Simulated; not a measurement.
# YSc (P-6m2): scan of the energy under strain, by script

The task is a scan of the energy under strain, for YSc (P-6m2).

Program: an electronic-structure code, driven from Python. Level of theory: DFT r2SCAN, plane waves, PAW. These are calculated values, not measurements.

## Step 1: Starting point

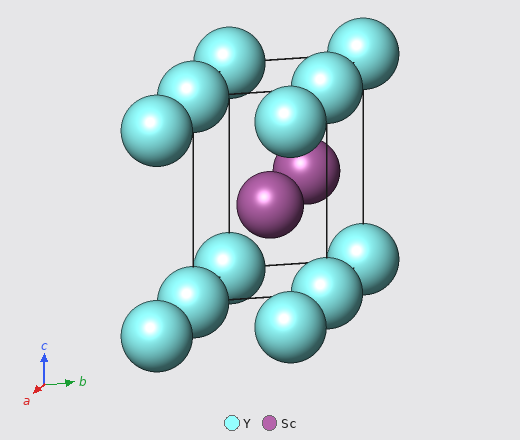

The starting structure, viewed slightly off an axis; yttrium light teal, scandium pink. 2×1×1 cells are drawn. Atoms on cell faces are repeated.

No structure file is read: the coordinates are typed or built in the script.

## Step 2: Script

strain.py reads:

```python
"""Energy of YSc under shear strain, ions carried with the cell."""

import warnings

import dft as az
import matplotlib.pyplot as plt
import numpy as np

FUNCTIONAL = "r2SCAN"
FILLING = "fermi_dirac"
WIDTH_EV = 0.1
KMESH = (11, 11, 7)

vectors0 = np.array([
    [3.52017, 0.0, 0.0],
    [-1.76008, 3.04855, 0.0],
    [0.0, 0.0, 5.40412],
])
sites = [
    ("Y", [0.0, 0.0, 0.0]),
    ("Sc", [1 / 3, 2 / 3, 0.5]),
]


def crystal_on(cell):
    crystal = az.Crystal(lattice=az.Lattice.of(cell))
    for symbol, position in sites:
        crystal = crystal.atom(symbol, position)
    return crystal


def main() -> None:
    warnings.simplefilter("ignore", az.DeckWarning)

    # clamped ions: the fractional positions stay as typed
    values = np.linspace(-0.03, 0.03, 7)
    energies = []
    for d in values:
        strain = np.array([[0, d / 2, 0], [d / 2, 0, 0], [0, 0, 0]])
        cell = vectors0 @ (np.eye(3) + strain)
        calc = crystal_on(cell).calculation()
        calc = calc.basis(45 * az.Ry)
        calc = calc.functional(FUNCTIONAL)
        calc = calc.occupations(FILLING, width=WIDTH_EV)
        calc = calc.kpoints(*KMESH)
        r = calc.run(threads=1).report
        energies.append(r["free_energy_ev"] / len(sites))
        print(f"d = {d:+.4f}  F = {energies[-1]:.5f} eV/atom")
    energies = np.array(energies)

    for value, e in zip(values, energies):
        print(f"strain {value:7.3f}   E - Emin = {1000 * (e - energies.min()):9.3f} meV/atom")
    plt.figure(figsize=(4.5, 3))
    plt.plot(values, 1000 * (energies - energies.min()), "o-")
    plt.xlabel("strain")
    plt.ylabel("meV/atom")
    plt.tight_layout()
    plt.savefig("strain.png", dpi=100)
    curvature = 2 * np.polyfit(values, energies, 3)[1]
    volume = abs(np.linalg.det(vectors0)) / len(sites)
    print(f"d2E/dd2 over the volume: {curvature / volume * 160.21766:.1f} GPa")


if __name__ == "__main__":
    main()
```

## Step 3: What the engine is handed

The package turns the script's settings into the engine's input (first run):

```yaml
crystal:
  lattice:
    - [3.52017, -0.05280255, 0.0]
    - [-1.8058082500000001, 3.0749512, 0.0]
    - [0.0, 0.0, 5.40412]
  atoms:
    - { symbol: "Y", position: [0.0, 0.0, 0.0] }
    - { symbol: Sc, position: [0.3333333333333333, 0.6666666666666666, 0.5] }
basis:
  ecutwfc: 612.25619053473
kpoints:
  mp_grid:
    grid: [11, 11, 7]
hamiltonian:
  xc: r2scan
scf:
  occupations:
    method: fermi_dirac
    width: 0.1
```

## Step 4: Running it

On the command line:

```sh
python strain.py
```

Standard output:

```text
d = -0.0300  F = -3000.11186 eV/atom
d = -0.0200  F = -3000.11329 eV/atom
d = -0.0100  F = -3000.11415 eV/atom
d = +0.0000  F = -3000.11443 eV/atom
d = +0.0100  F = -3000.11415 eV/atom
d = +0.0200  F = -3000.11329 eV/atom
d = +0.0300  F = -3000.11186 eV/atom
strain  -0.030   E - Emin =     2.570 meV/atom
strain  -0.020   E - Emin =     1.142 meV/atom
strain  -0.010   E - Emin =     0.286 meV/atom
strain   0.000   E - Emin =     0.000 meV/atom
strain   0.010   E - Emin =     0.286 meV/atom
strain   0.020   E - Emin =     1.143 meV/atom
strain   0.030   E - Emin =     2.570 meV/atom
d2E/dd2 over the volume: 31.6 GPa
```

Run time: 4.9 min. Hardware: 1 thread of Arm Neoverse V2, shared host; peak memory 0.88 GiB.

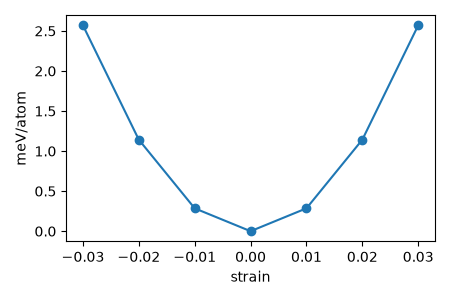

strain.png, as the script drew it.

## Step 5: What changed from run to run

The engine's inputs for some of the other runs:

Run 2, against run 1:

```diff
@@ -3,2 +3,2 @@
-    - [3.52017, -0.05280255, 0.0]
-    - [-1.8058082500000001, 3.0749512, 0.0]
+    - [3.52017, -0.035201699999999995, 0.0]
+    - [-1.7905655, 3.0661508, 0.0]
```

Run 4, against run 1:

```diff
@@ -3,2 +3,2 @@
-    - [3.52017, -0.05280255, 0.0]
-    - [-1.8058082500000001, 3.0749512, 0.0]
+    - [3.52017, 0.0, 0.0]
+    - [-1.76008, 3.04855, 0.0]
```

Run 5, against run 1:

```diff
@@ -3,2 +3,2 @@
-    - [3.52017, -0.05280255, 0.0]
-    - [-1.8058082500000001, 3.0749512, 0.0]
+    - [3.52017, 0.01760085, 0.0]
+    - [-1.74483725, 3.0397496, 0.0]
```

## Step 6: Run by run

From the records of these 7 runs:

| run | strain | energy from run 4 (meV/atom) | SCF cycles | CPU time (s) |
| --- | --- | --- | --- | --- |
| 1 | -0.030 | 2.57 | 8 | 46 |
| 2 | -0.020 | 1.14 | 8 | 46 |
| 3 | -0.010 | 0.29 | 8 | 46 |
| 4 | 0.000 | 0.00 | 8 | 13 |
| 5 | 0.010 | 0.29 | 8 | 47 |
| 6 | 0.020 | 1.14 | 8 | 47 |
| 7 | 0.030 | 2.57 | 8 | 48 |

Energies are free energies F = E - TS of the smeared occupations. 

## Step 7: Outcome

| quantity | value |
| --- | --- |
| curvature under the strain | 31.6 GPa |
| runs compared | 7 |
| range of energy | 2.57 meV/atom |
| lowest point, strain | 0.000 |

What this shows: Against the unstrained cell the energy per atom changes by +2.57 meV at one end of the scan and +2.57 meV at the other, and its second derivative over the volume is 31.6 GPa. Reading the output:
- The curvature belongs to this strain pattern and to the cell's stress; it equals a single elastic constant only for simple patterns.
- In a metal a curvature from energy changes of a few meV or less hangs on mesh and smearing, in size and even in sign.
- This cell is a computed structure, which may not be the phase found in nature.
- The ions keep their fractional positions (clamped ions).
